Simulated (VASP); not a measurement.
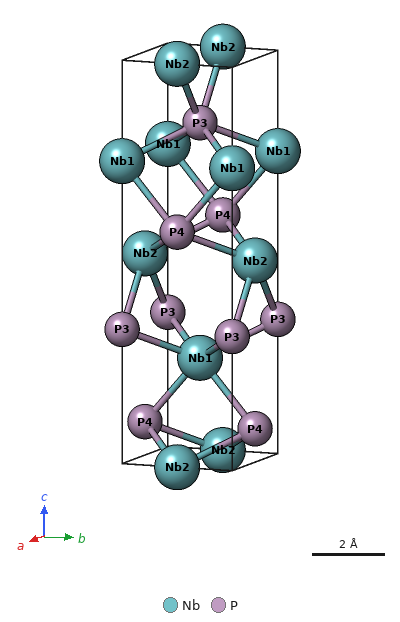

*The input geometry (ball-and-stick view of the cell 2 times as large as that of the calculation, set on its symmetry axes, seen slightly off an axis; atoms are numbered from 1 in the order of the input).*

## Run report: NbP, geometry relaxation (part 1 of 3)

System: NbP (4 atoms in the cell).
Method: Kohn-Sham DFT of a periodic cell, PBE, VASP PAW PBE potentials, recommended, no spin polarisation (VASP 6.6.1).

The structure derives from a Materials Project entry.

INCAR
```
ALGO = Normal
EDIFF = 1E-7
EDIFFG = -0.002
ENCUT = 200
GGA = PE
IBRION = 2
ISIF = 3
ISMEAR = 0
LASPH = True
LCHARG = False
LREAL = False
LWAVE = False
NELM = 60
NSW = 80
PREC = Accurate
SIGMA = 0.1
```

KPOINTS
```
k-points
0
Gamma
  18 18 18
```

POSCAR
```
NbP
1.0
   -1.6749232500      1.6749232500      5.7401081800
    1.6749232500     -1.6749232500      5.7401081800
    1.6749232500      1.6749232500     -5.7401081800
Nb P
2 2
Direct
    0.7498808000      0.7498808000      0.0000000000
    0.4998808000      0.9998808000      0.5000000000
    0.3327477700      0.3327477700      0.0000000000
    0.0827477800      0.5827477800      0.5000000000
```

Command:
```bash
cat potpaw_PBE.64/Nb_sv/POTCAR potpaw_PBE.64/P/POTCAR > POTCAR
mpirun -np 1 vasp_std > vasp.out
```

OSZICAR
```
N       E                     dE             d eps       ncg     rms          rms(c)
DAV:   1     0.156162334861E+03    0.15616E+03   -0.12398E+04 24714   0.827E+02
DAV:   2    -0.220395175947E+02   -0.17820E+03   -0.17512E+03 25982   0.299E+02
DAV:   3    -0.373738357990E+02   -0.15334E+02   -0.15235E+02 37854   0.630E+01
DAV:   4    -0.377716740604E+02   -0.39784E+00   -0.39730E+00 28294   0.108E+01
DAV:   5    -0.377844658522E+02   -0.12792E-01   -0.12789E-01 32732   0.180E+00    0.312E+01
DAV:   6    -0.345746457708E+02    0.32098E+01   -0.15261E+01 28600   0.224E+01    0.172E+01
DAV:   7    -0.345690807546E+02    0.55650E-02   -0.99471E-01 34032   0.565E+00    0.548E+00
DAV:   8    -0.345683203380E+02    0.76042E-03   -0.50351E-02 27552   0.114E+00    0.687E-01
DAV:   9    -0.345688021493E+02   -0.48181E-03   -0.44101E-03 34248   0.339E-01    0.242E-01
DAV:  10    -0.345688851303E+02   -0.82981E-04   -0.69950E-04 27234   0.196E-01    0.318E-02
DAV:  11    -0.345688665672E+02    0.18563E-04   -0.10258E-04 33768   0.486E-02    0.110E-02
DAV:  12    -0.345688633910E+02    0.31762E-05   -0.12635E-05 30246   0.258E-02    0.501E-03
DAV:  13    -0.345688630138E+02    0.37715E-06   -0.28799E-07 22232   0.385E-03    0.258E-03
DAV:  14    -0.345688628247E+02    0.18908E-06   -0.70424E-08 19032   0.160E-03    0.539E-04
DAV:  15    -0.345688627436E+02    0.81106E-07   -0.31054E-08 19182   0.141E-03
   1 F= -.34568863E+02 E0= -.34568036E+02  d E =-.345689E+02
       N       E                     dE             d eps       ncg     rms          rms(c)
DAV:   1    -0.146163016394E+03   -0.11159E+03   -0.58088E+03 21126   0.884E+02    0.264E+02
DAV:   2    -0.186404637038E+02    0.12752E+03   -0.23621E+02 24412   0.193E+02    0.547E+01
DAV:   3     0.518557112273E+01    0.23826E+02   -0.88923E+01 37758   0.959E+01    0.575E+01
DAV:   4     0.578620172185E+01    0.60063E+00   -0.79959E+00 32846   0.161E+01    0.349E+01
DAV:   5     0.502804758509E+01   -0.75815E+00   -0.17242E+01 40108   0.295E+01    0.121E+01
DAV:   6     0.467964441587E+01   -0.34840E+00   -0.65526E-01 26574   0.783E+00    0.658E+00
DAV:   7     0.436040434380E+01   -0.31924E+00   -0.11281E+00 42038   0.809E+00    0.133E+00
DAV:   8     0.436113279113E+01    0.72845E-03   -0.37695E-02 27042   0.160E+00    0.621E-01
DAV:   9     0.436314948820E+01    0.20167E-02   -0.99491E-03 40614   0.818E-01    0.206E-01
DAV:  10     0.436315946611E+01    0.99779E-05   -0.43703E-04 28132   0.181E-01    0.401E-02
DAV:  11     0.436318029136E+01    0.20825E-04   -0.36388E-05 32348   0.594E-02    0.831E-03
DAV:  12     0.436318077165E+01    0.48030E-06   -0.67539E-06 32638   0.167E-02    0.104E-02
DAV:  13     0.436318140857E+01    0.63692E-06   -0.82380E-07 26232   0.853E-03    0.212E-03
DAV:  14     0.436318147489E+01    0.66320E-07   -0.56384E-08 18150   0.294E-03
   2 F= 0.43631815E+01 E0= 0.43646663E+01  d E =0.389320E+02
       N       E                     dE             d eps       ncg     rms          rms(c)
DAV:   1    -0.146117228075E+03   -0.15048E+03   -0.37126E+03 29944   0.611E+02    0.834E+01
DAV:   2    -0.408448533611E+02    0.10527E+03   -0.11464E+03 34376   0.250E+02    0.612E+01
DAV:   3    -0.300289920942E+02    0.10816E+02   -0.85398E+01 31410   0.473E+01    0.379E+01
DAV:   4    -0.321058721797E+02   -0.20769E+01   -0.33729E+01 33870   0.243E+01    0.155E+01
DAV:   5    -0.352428290300E+02   -0.31370E+01   -0.65055E+00 37378   0.129E+01    0.592E+00
DAV:   6    -0.355675099602E+02   -0.32468E+00   -0.53212E-01 30296   0.391E+00    0.318E+00
DAV:   7    -0.357057686373E+02   -0.13826E+00   -0.58241E-01 34894   0.286E+00    0.884E-01
DAV:   8    -0.357126060529E+02   -0.68374E-02   -0.15520E-02 26150   0.800E-01    0.348E-01
DAV:   9    -0.357126139350E+02   -0.78822E-05   -0.35510E-03 29814   0.342E-01    0.812E-02
DAV:  10    -0.357126056778E+02    0.82573E-05   -0.15357E-04 36226   0.960E-02    0.157E-02
DAV:  11    -0.357126000706E+02    0.56071E-05   -0.49563E-06 33332   0.139E-02    0.117E-02
DAV:  12    -0.357126033457E+02   -0.32751E-05   -0.16413E-06 25774   0.758E-03    0.229E-03
DAV:  13    -0.357126037516E+02   -0.40584E-06   -0.82272E-08 19136   0.213E-03    0.985E-04
DAV:  14    -0.357126036604E+02    0.91176E-07   -0.16239E-08 18804   0.978E-04
   3 F= -.35712604E+02 E0= -.35711715E+02  d E =-.114374E+01
       N       E                     dE             d eps       ncg     rms          rms(c)
DAV:   1    -0.358481055283E+02   -0.13550E+00   -0.34252E+00 21324   0.199E+01    0.186E+00
DAV:   2    -0.357814596774E+02    0.66646E-01   -0.27032E-01 24620   0.495E+00    0.920E-01
DAV:   3    -0.357654750146E+02    0.15985E-01   -0.70418E-02 34306   0.210E+00    0.760E-01
DAV:   4    -0.357671251643E+02   -0.16501E-02   -0.18490E-02 30926   0.748E-01    0.288E-01
DAV:   5    -0.357667256995E+02    0.39946E-03   -0.82657E-03 37350   0.679E-01    0.223E-01
DAV:   6    -0.357672713960E+02   -0.54570E-03   -0.16866E-03 38902   0.227E-01    0.608E-02
DAV:   7    -0.357672288833E+02    0.42513E-04   -0.27420E-04 30042   0.104E-01    0.195E-02
DAV:   8    -0.357672341659E+02   -0.52826E-05   -0.84240E-06 32584   0.181E-02    0.483E-03
DAV:   9    -0.357672335939E+02    0.57201E-06   -0.26163E-07 21162   0.446E-03    0.284E-03
DAV:  10    -0.357672330786E+02    0.51534E-06   -0.31891E-07 22668   0.305E-03    0.136E-03
DAV:  11    -0.357672330153E+02    0.63319E-07   -0.22942E-08 18216   0.101E-03
   4 F= -.35767233E+02 E0= -.35766306E+02  d E =-.119837E+01
       N       E                     dE             d eps       ncg     rms          rms(c)
DAV:   1    -0.357809066739E+02   -0.13674E-01   -0.41377E-01 21330   0.697E+00    0.664E-01
DAV:   2    -0.357729338558E+02    0.79728E-02   -0.33669E-02 24606   0.175E+00    0.317E-01
DAV:   3    -0.357709695668E+02    0.19643E-02   -0.82649E-03 34394   0.728E-01    0.256E-01
DAV:   4    -0.357711520318E+02   -0.18246E-03   -0.21008E-03 33392   0.249E-01    0.979E-02
DAV:   5    -0.357711261306E+02    0.25901E-04   -0.91063E-04 37542   0.226E-01    0.780E-02
DAV:   6    -0.357712034736E+02   -0.77343E-04   -0.18735E-04 38584   0.740E-02    0.197E-02
DAV:   7    -0.357711992263E+02    0.42472E-05   -0.39457E-05 29898   0.385E-02    0.507E-03
DAV:   8    -0.357712001770E+02   -0.95070E-06   -0.15835E-06 30174   0.953E-03    0.149E-03
DAV:   9    -0.357711999709E+02    0.20616E-06   -0.37995E-08 18726   0.162E-03    0.893E-04
DAV:  10    -0.357711997716E+02    0.19930E-06   -0.52041E-08 17910   0.119E-03    0.397E-04
DAV:  11    -0.357711997612E+02    0.10423E-07   -0.12323E-08 16446   0.914E-04
   5 F= -.35771200E+02 E0= -.35770259E+02  d E =-.120234E+01
       N       E                     dE             d eps       ncg     rms          rms(c)
DAV:   1    -0.357719648575E+02   -0.76509E-03   -0.52248E-02 21348   0.248E+00    0.238E-01
DAV:   2    -0.357709567746E+02    0.10081E-02   -0.42957E-03 24626   0.623E-01    0.113E-01
DAV:   3    -0.357707083771E+02    0.24840E-03   -0.10311E-03 34512   0.258E-01    0.897E-02
DAV:   4    -0.357707340908E+02   -0.25714E-04   -0.25879E-04 33688   0.867E-02    0.346E-02
DAV:   5    -0.357707336795E+02    0.41133E-06   -0.11160E-04 37588   0.788E-02    0.277E-02
DAV:   6    -0.357707472457E+02   -0.13566E-04   -0.23055E-05 38608   0.258E-02    0.685E-03
DAV:   7    -0.357707466303E+02    0.61540E-06   -0.52216E-06 29722   0.138E-02    0.177E-03
DAV:   8    -0.357707469264E+02   -0.29609E-06   -0.24678E-07 21078   0.386E-03    0.579E-04
DAV:   9    -0.357707469214E+02    0.49808E-08   -0.26807E-08 16008   0.115E-03
   6 F= -.35770747E+02 E0= -.35769801E+02  d E =-.120188E+01
       N       E                     dE             d eps       ncg     rms          rms(c)
DAV:   1    -0.358186010982E+02   -0.47854E-01   -0.24953E+00 21120   0.134E+01    0.119E+00
DAV:   2    -0.357899145186E+02    0.28687E-01   -0.12165E-01 26680   0.272E+00    0.629E-01
DAV:   3    -0.357785219300E+02    0.11393E-01   -0.32713E-02 28082   0.144E+00    0.153E-01
DAV:   4    -0.357785814938E+02   -0.59564E-04   -0.25889E-03 27894   0.369E-01    0.896E-02
DAV:   5    -0.357785729193E+02    0.85745E-05   -0.18590E-04 30824   0.100E-01    0.308E-02
DAV:   6    -0.357785704965E+02    0.24228E-05   -0.28232E-05 26912   0.388E-02    0.654E-03
DAV:   7    -0.357785715186E+02   -0.10221E-05   -0.30546E-06 31176   0.120E-02    0.568E-03
DAV:   8    -0.357785715540E+02   -0.35348E-07   -0.17602E-07 21008   0.293E-03
   7 F= -.35778572E+02 E0= -.35777612E+02  d E =-.782463E-02
       N       E                     dE             d eps       ncg     rms          rms(c)
DAV:   1    -0.357811507486E+02   -0.25792E-02   -0.11730E-01 21132   0.289E+00    0.261E-01
DAV:   2    -0.357797711837E+02    0.13796E-02   -0.57352E-03 26530   0.588E-01    0.136E-01
DAV:   3    -0.357792322197E+02    0.53896E-03   -0.15522E-03 27834   0.308E-01    0.333E-02
DAV:   4    -0.357792337819E+02   -0.15622E-05   -0.12141E-04 27718   0.789E-02    0.196E-02
DAV:   5    -0.357792324083E+02    0.13736E-05   -0.90182E-06 31064   0.214E-02    0.700E-03
DAV:   6    -0.357792316917E+02    0.71662E-06   -0.14098E-06 26732   0.881E-03    0.147E-03
DAV:   7    -0.357792315623E+02    0.12935E-06   -0.12753E-07 20146   0.267E-03    0.114E-03
DAV:   8    -0.357792315473E+02    0.15056E-07   -0.20431E-08 18564   0.126E-03
   8 F= -.35779232E+02 E0= -.35778263E+02  d E =-.848463E-02
       N       E                     dE             d eps       ncg     rms          rms(c)
DAV:   1    -0.357952586590E+02   -0.16027E-01   -0.12780E+00 23872   0.117E+01    0.103E+00
DAV:   2    -0.357795199531E+02    0.15739E-01   -0.10446E-01 26880   0.291E+00    0.459E-01
DAV:   3    -0.357756137867E+02    0.39062E-02   -0.13957E-02 36518   0.943E-01    0.345E-01
DAV:   4    -0.357757628870E+02   -0.14910E-03   -0.38935E-03 33502   0.261E-01    0.157E-01
DAV:   5    -0.357758355207E+02   -0.72634E-04   -0.11534E-03 37824   0.234E-01    0.117E-01
DAV:   6    -0.357759429953E+02   -0.10747E-03   -0.30832E-04 38246   0.868E-02    0.225E-02
DAV:   7    -0.357759402005E+02    0.27948E-05   -0.32998E-05 27602   0.323E-02    0.324E-03
DAV:   8    -0.357759407071E+02   -0.50663E-06   -0.99820E-07 25058   0.660E-03    0.141E-03
DAV:   9    -0.357759408553E+02   -0.14815E-06   -0.45335E-08 18816   0.156E-03    0.696E-04
DAV:  10    -0.357759408754E+02   -0.20116E-07   -0.18319E-08 18198   0.106E-03
   9 F= -.35775941E+02 E0= -.35774974E+02  d E =0.329067E-02
       N       E                     dE             d eps       ncg     rms          rms(c)
DAV:   1    -0.357888187243E+02   -0.12878E-01   -0.54441E-01 23896   0.765E+00    0.682E-01
DAV:   2    -0.357819490314E+02    0.68697E-02   -0.44448E-02 27004   0.191E+00    0.302E-01
DAV:   3    -0.357803144372E+02    0.16346E-02   -0.62170E-03 36506   0.620E-01    0.228E-01
DAV:   4    -0.357804189099E+02   -0.10447E-03   -0.16233E-03 33484   0.170E-01    0.104E-01
DAV:   5    -0.357804665514E+02   -0.47642E-04   -0.48655E-04 37908   0.153E-01    0.759E-02
DAV:   6    -0.357805400071E+02   -0.73456E-04   -0.14182E-04 38272   0.602E-02    0.137E-02
DAV:   7    -0.357805390577E+02    0.94942E-06   -0.13464E-05 27852   0.225E-02    0.209E-03
DAV:   8    -0.357805387702E+02    0.28747E-06   -0.37030E-07 23234   0.424E-03    0.924E-04
DAV:   9    -0.357805386329E+02    0.13734E-06   -0.27309E-08 18348   0.122E-03    0.556E-04
DAV:  10    -0.357805385547E+02    0.78180E-07   -0.16446E-08 17226   0.962E-04
  10 F= -.35780539E+02 E0= -.35779570E+02  d E =-.130701E-02
       N       E                     dE             d eps       ncg     rms          rms(c)
DAV:   1    -0.357808855337E+02   -0.34690E-03   -0.25023E-01 21120   0.463E+00    0.253E-01
DAV:   2    -0.357810046250E+02   -0.11909E-03   -0.14159E-02 26786   0.981E-01    0.105E-01
DAV:   3    -0.357808049215E+02    0.19970E-03   -0.84046E-04 35462   0.237E-01    0.657E-02
DAV:   4    -0.357807978941E+02    0.70274E-05   -0.13184E-04 34456   0.574E-02    0.403E-02
DAV:   5    -0.357808117100E+02   -0.13816E-04   -0.41066E-05 38316   0.383E-02    0.246E-02
DAV:   6    -0.357808209473E+02   -0.92373E-05   -0.77117E-06 37354   0.122E-02    0.351E-03
DAV:   7    -0.357808216226E+02   -0.67521E-06   -0.74651E-07 28490   0.528E-03    0.140E-03
DAV:   8    -0.357808214282E+02    0.19438E-06   -0.65508E-08 18954   0.194E-03    0.520E-04
DAV:   9    -0.357808214047E+02    0.23485E-07   -0.15301E-08 18498   0.111E-03
  11 F= -.35780821E+02 E0= -.35779851E+02  d E =-.282850E-03
       N       E                     dE             d eps       ncg     rms          rms(c)
DAV:   1    -0.357811313927E+02   -0.30996E-03   -0.43341E-02 21120   0.193E+00    0.105E-01
DAV:   2    -0.357811573326E+02   -0.25940E-04   -0.24373E-03 26764   0.406E-01    0.440E-02
DAV:   3    -0.357811211946E+02    0.36138E-04   -0.14351E-04 36078   0.988E-02    0.272E-02
DAV:   4    -0.357811179194E+02    0.32752E-05   -0.22841E-05 34506   0.237E-02    0.166E-02
DAV:   5    -0.357811177672E+02    0.15213E-06   -0.70262E-06 38316   0.158E-02    0.102E-02
DAV:   6    -0.357811166176E+02    0.11496E-05   -0.13404E-06 37220   0.505E-03    0.142E-03
DAV:   7    -0.357811164025E+02    0.21509E-06   -0.10094E-07 19156   0.223E-03    0.497E-04
DAV:   8    -0.357811164519E+02   -0.49428E-07   -0.25583E-08 18108   0.120E-03
  12 F= -.35781116E+02 E0= -.35780147E+02  d E =-.577897E-03
       N       E                     dE             d eps       ncg     rms          rms(c)
DAV:   1    -0.357813191173E+02   -0.20271E-03   -0.97704E-03 21120   0.854E-01    0.743E-02
DAV:   2    -0.357812100015E+02    0.10912E-03   -0.51812E-04 26530   0.182E-01    0.379E-02
DAV:   3    -0.357811701937E+02    0.39808E-04   -0.11888E-04 29518   0.863E-02    0.155E-02
DAV:   4    -0.357811709063E+02   -0.71259E-06   -0.99144E-06 31122   0.204E-02    0.853E-03
DAV:   5    -0.357811716354E+02   -0.72908E-06   -0.11562E-06 33324   0.715E-03    0.284E-03
DAV:   6    -0.357811719247E+02   -0.28931E-06   -0.95238E-08 18936   0.236E-03    0.748E-04
DAV:   7    -0.357811720244E+02   -0.99656E-07   -0.17397E-08 18270   0.107E-03
  13 F= -.35781172E+02 E0= -.35780205E+02  d E =-.555724E-04
       N       E                     dE             d eps       ncg     rms          rms(c)
DAV:   1    -0.357811730447E+02   -0.11200E-05   -0.50162E-05 21714   0.612E-02    0.529E-03
DAV:   2    -0.357811723591E+02    0.68560E-06   -0.26257E-06 26798   0.130E-02    0.271E-03
DAV:   3    -0.357811721803E+02    0.17883E-06   -0.59906E-07 26590   0.618E-03    0.101E-03
DAV:   4    -0.357811722321E+02   -0.51829E-07   -0.49058E-08 17046   0.165E-03
  14 F= -.35781172E+02 E0= -.35780205E+02  d E =-.557802E-04
       N       E                     dE             d eps       ncg     rms          rms(c)
DAV:   1    -0.357812161607E+02   -0.43980E-04   -0.24363E-03 21606   0.529E-01    0.494E-02
DAV:   2    -0.357811754905E+02    0.40670E-04   -0.20146E-04 26214   0.132E-01    0.229E-02
DAV:   3    -0.357811643288E+02    0.11162E-04   -0.44434E-05 36818   0.542E-02    0.181E-02
DAV:   4    -0.357811639408E+02    0.38799E-06   -0.12470E-05 32588   0.191E-02    0.666E-03
DAV:   5    -0.357811631583E+02    0.78247E-06   -0.46866E-06 38058   0.162E-02    0.570E-03
DAV:   6    -0.357811622954E+02    0.86291E-06   -0.10302E-06 37706   0.570E-03    0.166E-03
DAV:   7    -0.357811623106E+02   -0.15152E-07   -0.16068E-07 16342   0.271E-03
  15 F= -.35781162E+02 E0= -.35780195E+02  d E =0.992159E-05
       N       E                     dE             d eps       ncg     rms          rms(c)
DAV:   1    -0.357812006280E+02   -0.38333E-04   -0.12850E-03 21512   0.385E-01    0.364E-02
DAV:   2    -0.357811768063E+02    0.23822E-04   -0.10530E-04 25800   0.960E-02    0.166E-02
DAV:   3    -0.357811713199E+02    0.54864E-05   -0.23747E-05 36688   0.397E-02    0.130E-02
DAV:   4    -0.357811727321E+02   -0.14122E-05   -0.66625E-06 31348   0.141E-02    0.473E-03
DAV:   5    -0.357811730144E+02   -0.28234E-06   -0.25208E-06 37970   0.119E-02    0.412E-03
DAV:   6    -0.357811740372E+02   -0.10228E-05   -0.45904E-07 27402   0.411E-03    0.113E-03
DAV:   7    -0.357811740246E+02    0.12576E-07   -0.13425E-07 13082   0.290E-03
  16 F= -.35781174E+02 E0= -.35780207E+02  d E =-.179250E-05
```

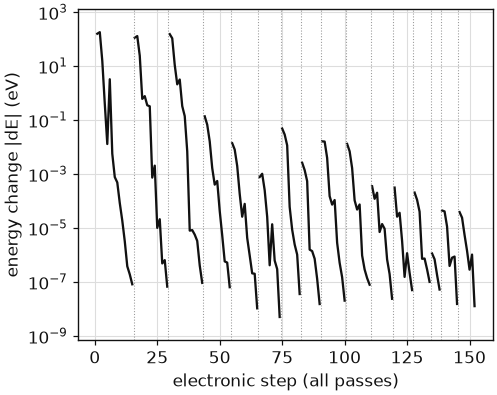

*Convergence of the self-consistent field: energy change |dE| against the electronic step. Each stretch between dotted lines is the SCF of one geometry step of a relaxation.*

The 16 ionic steps take 4 to 15 electronic steps each. The density is held fixed in the first few steps, and dE rises again when its update begins.

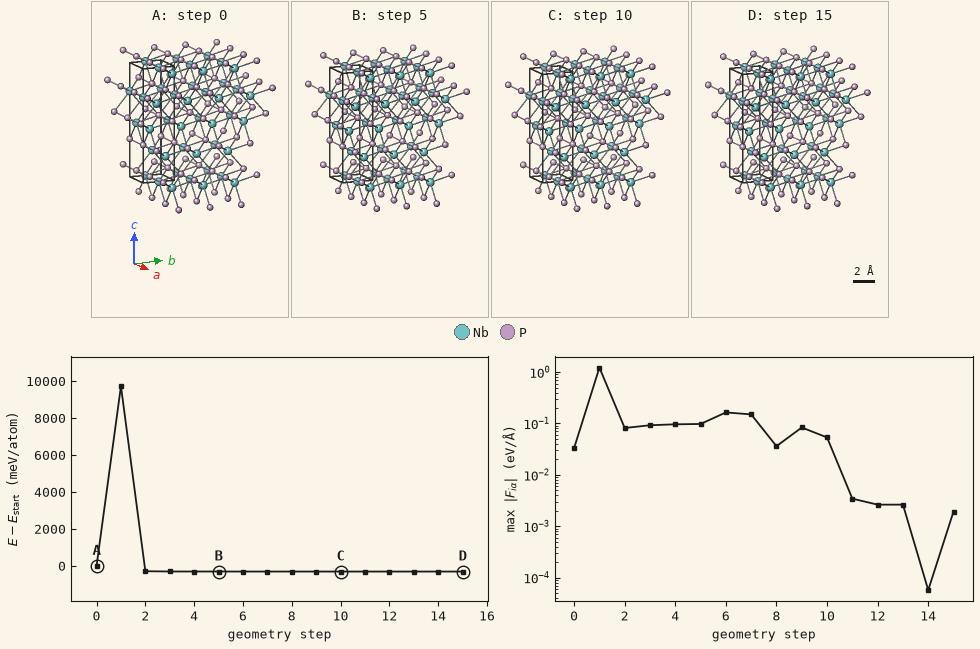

*Frames of the relaxation (ball-and-stick view of the cell 2 times as large as that of the calculation, set on its symmetry axes, repeated 2 × 3 × 1, with bonded neighbours outside it, seen slightly off an axis) above the curves, on which the letters mark them (steps are counted from 0).*

Time and hardware: the PBE cell relaxation behind this (4 atoms in its input) took 49 min of wall time on one MPI rank of Intel Xeon Platinum 8488C (Sapphire Rapids). The host was shared with other jobs.
